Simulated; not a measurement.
**Li2O (Fm-3m): Te_O, q = 0**

Aim: the structure, spin and electronic states of Te_O in Li2O (Fm-3m) with charge 0. The model is a cell of 81 host atoms with 1 O taken out and 1 Te put in.

Main program and level: unnamed code; plane-wave PAW DFT, PBEsol; relaxation and single points of a defect supercell.

## Step 1: Set-up

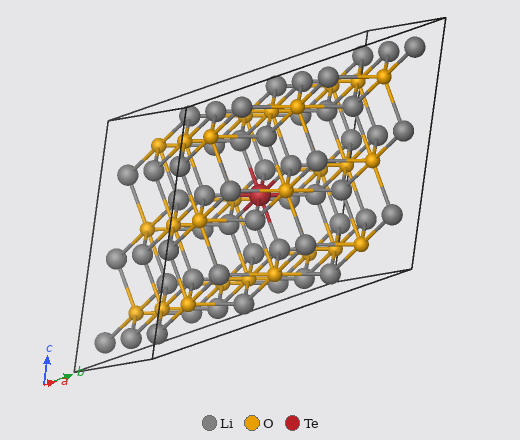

The cell as given, slightly off an axis (lithium grey, oxygen orange, tellurium red).

The cell holds 81 atoms: 54 Li, 26 O and 1 Te. Its edges and angles: a = 9.712 Å, b = 9.712 Å, c = 9.712 Å, α = 60.0°, β = 60.0°, γ = 60.0°. It derives from Li2O (space group Fm-3m). Nearest the centre at fractional (0.667, 0.333, 0.667): Te72 at 0.00 Å, Li62 at 1.98 Å, Li44 at 1.98 Å, Li58 at 1.98 Å, Li40 at 1.98 Å, Li31 at 1.98 Å, Li68 at 1.98 Å, Li34 at 1.98 Å.

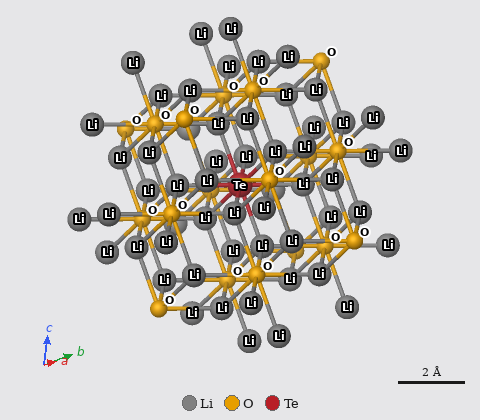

The atoms within 5 Å of the centre.

Structure file:

```xyz
81
Lattice="0.0000 6.8672 6.8672 6.8672 0.0000 6.8672 6.8672 6.8672 0.0000" Properties=species:S:1:pos:R:3 pbc="T T T"
Li    3.4336    3.4336    3.4336
Li    1.1445    1.1445    1.1445
O     0.0000    0.0000    0.0000
Li    5.7227    5.7227    3.4336
Li    3.4336    3.4336    1.1445
O     2.2891    2.2891    0.0000
Li    8.0117    8.0117    3.4336
Li    5.7227    5.7227    1.1445
O     4.5781    4.5781    0.0000
Li    5.7227    3.4336    5.7227
Li    3.4336    1.1445    3.4336
O     2.2891    0.0000    2.2891
Li    8.0117    5.7227    5.7227
Li    5.7227    3.4336    3.4336
O     4.5781    2.2891    2.2891
Li   10.3008    8.0117    5.7227
Li    8.0117    5.7227    3.4336
O     6.8672    4.5781    2.2891
Li    8.0117    3.4336    8.0117
Li    5.7227    1.1445    5.7227
O     4.5781    0.0000    4.5781
Li   10.3008    5.7227    8.0117
Li    8.0117    3.4336    5.7227
O     6.8672    2.2891    4.5781
Li   12.5898    8.0117    8.0117
Li   10.3008    5.7227    5.7227
O     9.1563    4.5781    4.5781
Li    3.4336    5.7227    5.7227
Li    1.1445    3.4336    3.4336
O     0.0000    2.2891    2.2891
Li    5.7227    8.0117    5.7227
Li    3.4336    5.7227    3.4336
O     2.2891    4.5781    2.2891
Li    8.0117   10.3008    5.7227
Li    5.7227    8.0117    3.4336
O     4.5781    6.8672    2.2891
Li    5.7227    5.7227    8.0117
Li    3.4336    3.4336    5.7227
O     2.2891    2.2891    4.5781
Li    8.0117    8.0117    8.0117
Li    5.7227    5.7227    5.7227
O     4.5781    4.5781    4.5781
Li   10.3008   10.3008    8.0117
Li    8.0117    8.0117    5.7227
O     6.8672    6.8672    4.5781
Li    8.0117    5.7227   10.3008
Li    5.7227    3.4336    8.0117
O     4.5781    2.2891    6.8672
Li   10.3008    8.0117   10.3008
Li    8.0117    5.7227    8.0117
O     6.8672    4.5781    6.8672
Li   12.5898   10.3008   10.3008
Li   10.3008    8.0117    8.0117
O     9.1563    6.8672    6.8672
Li    3.4336    8.0117    8.0117
Li    1.1445    5.7227    5.7227
O     0.0000    4.5781    4.5781
Li    5.7227   10.3008    8.0117
Li    3.4336    8.0117    5.7227
O     2.2891    6.8672    4.5781
Li    8.0117   12.5898    8.0117
Li    5.7227   10.3008    5.7227
O     4.5781    9.1563    4.5781
Li    5.7227    8.0117   10.3008
Li    3.4336    5.7227    8.0117
O     2.2891    4.5781    6.8672
Li    8.0117   10.3008   10.3008
Li    5.7227    8.0117    8.0117
O     4.5781    6.8672    6.8672
Li   10.3008   12.5898   10.3008
Li    8.0117   10.3008    8.0117
Te    6.8672    9.1563    6.8672
Li    8.0117    8.0117   12.5898
Li    5.7227    5.7227   10.3008
O     4.5781    4.5781    9.1563
Li   10.3008   10.3008   12.5898
Li    8.0117    8.0117   10.3008
O     6.8672    6.8672    9.1563
Li   12.5898   12.5898   12.5898
Li   10.3008   10.3008   10.3008
O     9.1563    9.1563    9.1563
```

Known beforehand: the electronic dielectric constant, 2.94, and the static one, 7.44, from a response run on this crystal (DFPT, PBEsol) at that run's own cell.

The cell's shortest repeat is 9.7 Å.

## Step 2: Geometry, PBEsol

Random displacements of about 0.05 Å break the site symmetry at the start, so that the relaxation can reach a distorted minimum if there is one. Forces are taken at one point at (¼, ¼, ¼).

The input, q0.relax/input.yaml:

```yaml
crystal:
  lattice:
    - [0.0, 2.28906309, 2.28906309]
    - [2.28906309, 0.0, 2.28906309]
    - [2.28906309, 2.28906309, 0.0]
  atoms:
    - { symbol: Li, position: [0.75, 0.75, 0.75] }
    - { symbol: Li, position: [0.25, 0.25, 0.25] }
    - { symbol: O, position: [0.0, 0.0, 0.0] }
  supercell: [3, 3, 3]
  defects: [{ substitution: { at: 71, symbol: Te } }]
basis:
  ecutwfc: 420
  xc_grid: 2
hamiltonian:
  xc: pbesol
  pseudopotentials: { kind: paw, paw: { folder: soft_1 }, xc_functional: pbe }
kpoints:
  mp_grid: { grid: [1, 1, 1], shift: [0.25, 0.25, 0.25] }
scf:
  occupations: { method: fixed }
  max_iter: 80
output:
  forces: true
  charged_corrections: { epsilon: 2.94, static_epsilon: 7.44 }
relax:
  f_tol: 0.02
  max_steps: 80
  random_displacement: { amplitude: 0.05, seed: 891 }
checkpoint:
  write: "../q0.relax.run"
  compress: false
  write_wavefunctions: true
  write_every: 100000
```

On the command line:

```bash
$ dft run input.yaml --threads 4 --pin off --max-ram 7536MiB --backend cpu --events-out ev --progress --plain --runs-dir out
```

Numbers of over 12 decimals in the logs are rounded to 6 here.

Log:

```text
[... repeated set-up lines and file paths are left out, and long positions are rounded to six places ...]
Engine: dft, aarch64-unknown-linux-gnu
Pseudopotentials: kind: paw
Pseudopotential: Li, paw, valence charge 3, recommended cutoff 420 eV (normal), soft_1/Li.paw
Pseudopotential: O, paw, valence charge 6, recommended cutoff 420 eV (normal), soft_1/O.paw
Pseudopotential: Te, paw, valence charge 16, recommended cutoff 420 eV (normal), soft_1/Te.paw
Functional definition: PBEsol
  exchange = pbesol_x
  correlation = pbesol_c
Crystal: 81 atoms, lattice volume = 647.690 Å³
Basis set: ecut = 420 eV, 12627 PW (Γ), exchange–correlation on 144×144×144 points (8 copies of the dense FFT grid, shifted against one another)
Bands: 248, of which v1, the nominal top of the filled ones, is band 167 counted from 1 (166 counted from 0)
Symmetry: 1 space group operations
k-points: 1
Non-local potential: Li, projectors of the file, l = 0: 3, l = 1: 2, l = 2: 1
Non-local potential: O, projectors of the file, l = 0: 2, l = 1: 2, l = 2: 1
Non-local potential: Te, projectors of the file, l = 0: 2, l = 1: 2, l = 2: 2, l = 3: 1
PAW form: soft (Blöchl's): semilocal exchange-correlation on the pseudo side does not see the compensation charge
PAW frozen core: O, regenerated for the run's functional, and the local potential with it (the file was generated under x = pbe(κ = 0.804, μ = 0.219515), c = pbe(β = 0.066725))
PAW frozen core: Te, regenerated for the run's functional, and the local potential with it (the file was generated under x = pbe(κ = 0.804, μ = 0.219515), c = pbe(β = 0.066725))
PAW one-centre angular grid: Li, 110 points (default); XC on 64 Gauss nodes
PAW one-centre angular grid: O, 110 points (default); XC on 64 Gauss nodes
PAW one-centre angular grid: Te, 590 points (default); XC on 64 Gauss nodes
Initial density: superposition of atomic densities (chi_scale 0.1, normalization cell, long waves kept (reshape's long-wave potential 0.33 eV rms))
Initial wavefunctions: pseudopotential atomic-orbital guess
Functional: x = pbesol(κ = 0.804, μ = 0.123457), c = pbesol(β = 0.046)
SCF iter   1: F=—  HF=-32519.757921 eV  |F-HF|=—  |Δ(HF+E_count)|=         —  Δρ=5.80e-2  dr2=2.89e1  ethr=3.10e-3  ⟨swp⟩=6.0  Hψ=809  notcnv=0  defer=79
preconditioner: auto → Resta (q_TF=auto, 2.443 Å⁻¹)  ε∞=3.0  [insulator: Δε(μ)=2.853 eV  Ē_g=15.267 eV  n_scr=168 (ndim 8)  ℏωp=21.4 eV  f_vac=0.000  ε∞_Penn≈3.0]
SCF iter   2: F=—  HF=-32514.632902 eV  |F-HF|=—  |Δ(HF+E_count)|=    5.13e0  Δρ=3.00e-2  dr2=7.76e0  ethr=3.10e-3  ⟨swp⟩=4.0  Hψ=379  notcnv=0  defer=79
SCF iter   3: F=—  HF=-32514.449766 eV  |F-HF|=—  |Δ(HF+E_count)|=   1.83e-1  Δρ=2.37e-2  dr2=2.49e0  ethr=2.32e-3  ⟨swp⟩=4.0  Hψ=355  notcnv=0  defer=78
SCF iter   4: F=—  HF=-32513.936752 eV  |F-HF|=—  |Δ(HF+E_count)|=   5.13e-1  Δρ=3.57e-3  dr2=9.35e-2  ethr=7.46e-4  ⟨swp⟩=3.0  Hψ=344  notcnv=0  defer=79
SCF iter   5: F=—  HF=-32513.963567 eV  |F-HF|=—  |Δ(HF+E_count)|=   2.68e-2  Δρ=1.64e-3  dr2=1.61e-2  ethr=2.80e-5  ⟨swp⟩=3.0  Hψ=261  notcnv=0  defer=79
SCF iter   6: F=—  HF=-32513.965905 eV  |F-HF|=—  |Δ(HF+E_count)|=   2.34e-3  Δρ=1.01e-3  dr2=5.23e-3  ethr=4.82e-6  ⟨swp⟩=3.0  Hψ=285  notcnv=0  defer=79
SCF iter   7: F=—  HF=-32513.965843 eV  |F-HF|=—  |Δ(HF+E_count)|=   6.22e-5  Δρ=1.32e-4  dr2=7.49e-5  ethr=1.57e-6  ⟨swp⟩=2.0  Hψ=334  notcnv=0  defer=79
SCF iter   8: F=—  HF=-32513.965937 eV  |F-HF|=—  |Δ(HF+E_count)|=   9.40e-5  Δρ=9.55e-5  dr2=4.51e-5  ethr=2.99e-9  ⟨swp⟩=6.0  Hψ=755  notcnv=0
SCF iter   9: F=-32513.965929 eV  HF=-32513.965929 eV  |F-HF|=1.19e-7  |Δ(HF+E_count)|=   8.01e-6  Δρ=1.19e-5  dr2=7.35e-7  ethr=2.99e-9  ⟨swp⟩=3.0  Hψ=681  notcnv=0
SCF 1 converged in 9 iterations: F = -32513.965929 eV  dr2 = 7.35e-7
  greatest PAW one-centre occupation: 1.001 electrons in one spin orbital (limit 2), on the Li atom at site 70 (counted from 0), in its partial waves of l = 0
relax step   1: F+E_penalty+E_count = -32513.96592917 eV  Δ(F+E_penalty+E_count) = +0.000e0 eV  max|allowed force component| = 4.793e0 eV/Å  Δτ_max = 0.0000 Å  (9 SCF iters, dr2 threshold 1.00e-5 eV, accepted)
[... the SCF cycles and remarks between the steps are left out from here to the last step ...]
relax step   2: F+E_penalty+E_count = -32520.29134908 eV  Δ(F+E_penalty+E_count) = -6.325e0 eV  max|allowed force component| = 1.899e0 eV/Å  Δτ_max = 0.1968 Å  (7 SCF iters, dr2 threshold 1.00e-4 eV, accepted)
relax step   3: F+E_penalty+E_count = -32522.24409898 eV  Δ(F+E_penalty+E_count) = -1.953e0 eV  max|allowed force component| = 1.695e-1 eV/Å  Δτ_max = 0.2000 Å  (7 SCF iters, dr2 threshold 1.00e-4 eV, accepted)
relax step   4: F+E_penalty+E_count = -32522.29626765 eV  Δ(F+E_penalty+E_count) = -5.217e-2 eV  max|allowed force component| = 3.606e-2 eV/Å  Δτ_max = 0.0260 Å  (6 SCF iters, dr2 threshold 1.80e-6 eV, accepted)
relax step   5: F+E_penalty+E_count = -32522.29043520 eV  Δ(F+E_penalty+E_count) = +5.832e-3 eV  max|allowed force component| = 4.300e-2 eV/Å  Δτ_max = 0.0130 Å  (7 SCF iters, rejected (line search))
SCF iter   1: F=—  HF=-32522.296493 eV  |F-HF|=—  |Δ(HF+E_count)|=         —  Δρ=8.63e-4  dr2=2.68e-3  ethr=8.55e-6  ⟨swp⟩=5.0  Hψ=424  notcnv=0  defer=78
SCF iter   2: F=—  HF=-32522.296877 eV  |F-HF|=—  |Δ(HF+E_count)|=   3.83e-4  Δρ=4.60e-4  dr2=8.44e-4  ethr=8.04e-7  ⟨swp⟩=1.0  Hψ=256  notcnv=0  defer=78
SCF iter   3: F=—  HF=-32522.297018 eV  |F-HF|=—  |Δ(HF+E_count)|=   1.41e-4  Δρ=1.57e-4  dr2=1.24e-4  ethr=2.53e-7  ⟨swp⟩=2.0  Hψ=265  notcnv=0  defer=77
SCF iter   4: F=—  HF=-32522.296988 eV  |F-HF|=—  |Δ(HF+E_count)|=   3.00e-5  Δρ=2.93e-5  dr2=3.35e-6  ethr=3.70e-8  ⟨swp⟩=2.0  Hψ=265  notcnv=0  defer=77
SCF iter   5: F=—  HF=-32522.297490 eV  |F-HF|=—  |Δ(HF+E_count)|=   5.02e-4  Δρ=8.55e-6  dr2=2.96e-7  ethr=1.00e-9  ⟨swp⟩=2.0  Hψ=325  notcnv=0  defer=77
SCF iter   6: F=-32522.297490 eV  HF=-32522.297490 eV  |F-HF|=6.35e-8  |Δ(HF+E_count)|=   1.49e-7  Δρ=4.36e-6  dr2=9.01e-8  ethr=2.99e-11  ⟨swp⟩=4.0  Hψ=697  notcnv=0
SCF 6 converged in 6 iterations: F = -32522.297490 eV  dr2 = 9.01e-8
relax step   6: F+E_penalty+E_count = -32522.29749016 eV  Δ(F+E_penalty+E_count) = -1.223e-3 eV  max|allowed force component| = 4.820e-3 eV/Å  Δτ_max = 0.0047 Å  (6 SCF iters, accepted)
NSCF: frozen V_eff on 1 k-points
the band table was solved once a step of the walk had ended and its energy, with any forces and stress, was formed, with the checks that follow a solve (1217 applications of the Hamiltonian). They found nothing against the state; [...]
SCF converged after 6 iterations
Free energy (F): -32522.297490 eV
Harris-Foulkes:  -32522.297490 eV  (|F-HF|=6.35e-8)
Internal energy: -32522.297490 eV  (E = F + TS)
E sigma→0 (E₀):  -32522.297490 eV
Fermi energy:    4.731143 eV
--- Per-component energies (eV) ---
  E_band       = -4736.368464
  E_kinetic    = 5560.085095
  E_local      = -16486.798072  (includes V_loc(G=0)·N_el)
  E_nonlocal   = 414.203254
  E_hartree    = 5688.551949
  E_xc         = -2501.823459
  E_vxc        = -3167.219288  (∫ρ·V_xc dr)
  E_paw        = -9910.504162  (= ΣΔE_a)
  E_vpaw       = -2433.773297  (= ΣTr[D̂ρ^β])
  E_aug_tail   = 0.035805  (compensation charges beyond the density's cutoff)
  E_ewald      = -15287.340197
  E_core_change = 1.292297  (= ΣΔE_core)
  E_smearing   = -0.000000  (= −TS)
  E_closure    = -0.000000  (closes the sum)
  Σ components = -32522.297490   (vs F -32522.297490, Δ=0.00e0)
--- Forces (eV/Å), atoms counted from 1 ---
  atom   1  Li     0.00093056     0.00104380    -0.00048060
  atom   2  Li     0.00061802     0.00022901    -0.00162760
  [... 28 atoms left out ...]
  atom  31  Li     0.00119689     0.00283304     0.00164677
  [... 2 atoms left out ...]
  atom  34  Li    -0.00264033    -0.00074690     0.00175329
  [... 5 atoms left out ...]
  atom  40  Li    -0.00157643     0.00192556    -0.00173718
  [... 3 atoms left out ...]
  atom  44  Li    -0.00108397     0.00010920     0.00481953
  [... 13 atoms left out ...]
  atom  58  Li     0.00178072    -0.00238842    -0.00036504
  [... 3 atoms left out ...]
  atom  62  Li     0.00311621    -0.00091753    -0.00045231
  [... 3 atoms left out ...]
  atom  66  O     -0.00184791    -0.00293787    -0.00049762
  [... 1 atom left out ...]
  atom  68  Li     0.00063048     0.00124032    -0.00107349
  [... 2 atoms left out ...]
  atom  71  Li     0.00012643    -0.00405094    -0.00110016
  atom  72  Te    -0.00339974     0.00325741    -0.00075087
  [... 9 atoms left out ...]
  max |Σ_I F_I| component: 6.09e-6 eV/Å
--- Band table (eV) ---
  k-point 0: bands = ["-38.9644", "-38.9062", "-38.8970", "-38.8965", [... 240 left out ...] "16.5838", "16.6068", "16.6072", "16.8224"]
--- Relaxed structure (6 steps of the walk, 5 accepted, 0 SCFs on fresh bases) ---
  F+E_penalty+E_count = -32522.29749016 eV   max|allowed force component| = 4.820e-3 eV/Å
  atoms:
    - { symbol: Li, position: [0.249747, 0.249973, 0.248547] }
    - { symbol: Li, position: [0.084665, 0.080506, 0.083476] }
    [... 28 atoms left out ...]
    - { symbol: Li, position: [0.568265, 0.234069, 0.567122] }
    [... 2 atoms left out ...]
    - { symbol: Li, position: [0.568161, 0.234008, 0.961865] }
    [... 5 atoms left out ...]
    - { symbol: Li, position: [0.568175, 0.628851, 0.567002] }
    [... 3 atoms left out ...]
    - { symbol: Li, position: [0.371082, 0.431600, 0.764951] }
    [... 13 atoms left out ...]
    - { symbol: Li, position: [0.962930, 0.233962, 0.567082] }
    [... 3 atoms left out ...]
    - { symbol: Li, position: [0.766037, 0.037074, 0.764670] }
    [... 3 atoms left out ...]
    - { symbol: O, position: [0.667089, 0.332795, 0.009116] }
    [... 1 atom left out ...]
    - { symbol: Li, position: [0.765989, 0.431699, 0.370044] }
    [... 2 atoms left out ...]
    - { symbol: Li, position: [0.766033, 0.431517, 0.764740] }
    - { symbol: Te, position: [0.666962, 0.332995, 0.665937] }
    [... 9 atoms left out ...]
```

Wall time 52 s (4 threads of Arm Neoverse V1, shared host); peak memory 1.3 GiB.

Step by step:

```
step  energy less that of the first step (eV)  largest force component (eV/Å)
   1                                   0.0000                          4.7928
   2                                  -6.3254                          1.8987
   3                                  -8.2782                          0.1695
   4                                  -8.3303                          0.0361
   5                                  -8.3245                          0.0430
   6                                  -8.3316                          0.0048
```

Relaxation step 5 was tried and not accepted.

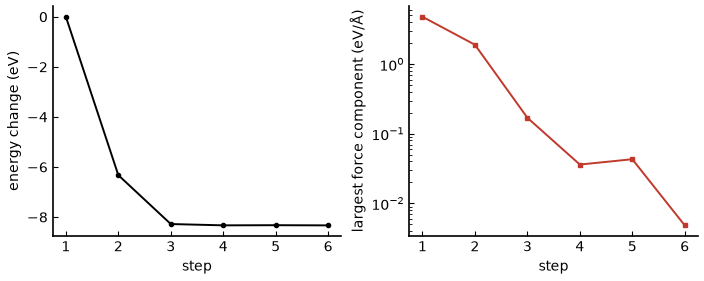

Energy and largest force along the relaxation.

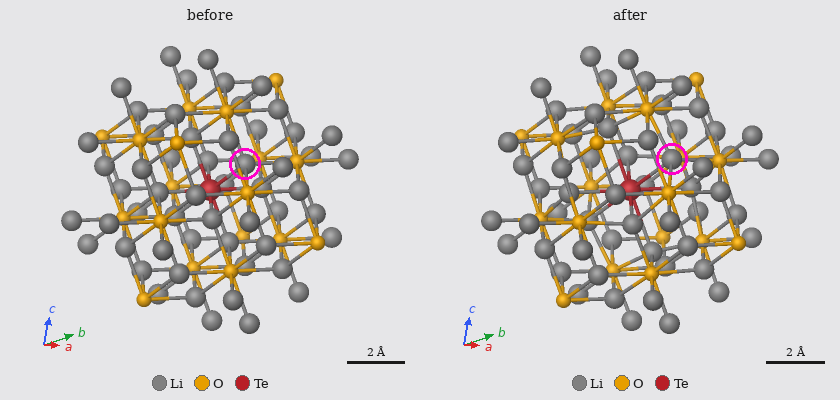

Before and after: the atoms that start within 5 Å of the centre. Li71, which moves most, is ringed if it is among them.

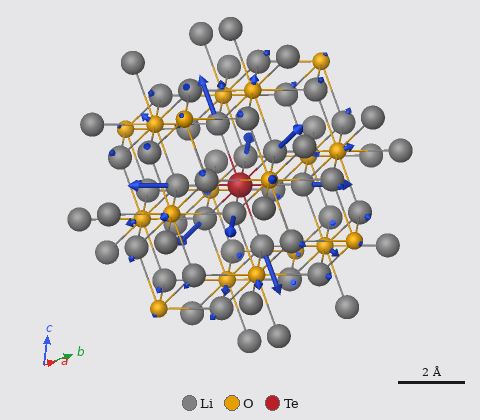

Displacements in the relaxation from the typed sites near the centre, exaggerated, the mean shift taken out; the longest in the cell stands for 0.37 Å.

The atoms that moved most (Å, from the sites as typed, ahead of the random displacement, the mean shift of all atoms taken out):

```
atom      dx      dy      dz  length
Li71   0.212   0.213   0.212   0.368
Li31  -0.212  -0.213  -0.212   0.368
Li44   0.214  -0.208  -0.210   0.365
Li40   0.209  -0.214   0.209   0.365
Li34   0.209   0.208  -0.214   0.364
Li68  -0.208  -0.208   0.213   0.364
Li58  -0.213   0.208   0.208   0.363
Li62  -0.208   0.213  -0.207   0.363
```

The largest force component ends at 0.0048 eV/Å, within the tolerance of 0.02 eV/Å. The energy fell by 8.33 eV, counted from the randomly displaced start.

Neighbours of Te72 at the end:

```
atom  distance (Å)
Li40         2.346
Li44         2.346
Li68         2.346
Li62         2.347
Li34         2.347
Li58         2.347
Li71         2.350
Li31         2.351
```

[end of part 1 of 2]

[Logs are printed without paths, hosts, clocks, repeated set-up lines and the standing remarks that a program may print on its own settings, such as how far it seeks lower states.]

[Hosts, paths, dates, database ids (printed as entryN), source tags and the programs' standing remarks are cut or masked in the printed files.]

[A defect's name tells the site on which it was built; relaxed atoms can leave that site.]

[For some hosts the program warned that the k-mesh of the response run may be too coarse for force constants and the static dielectric constant; such warnings are not shown here.]
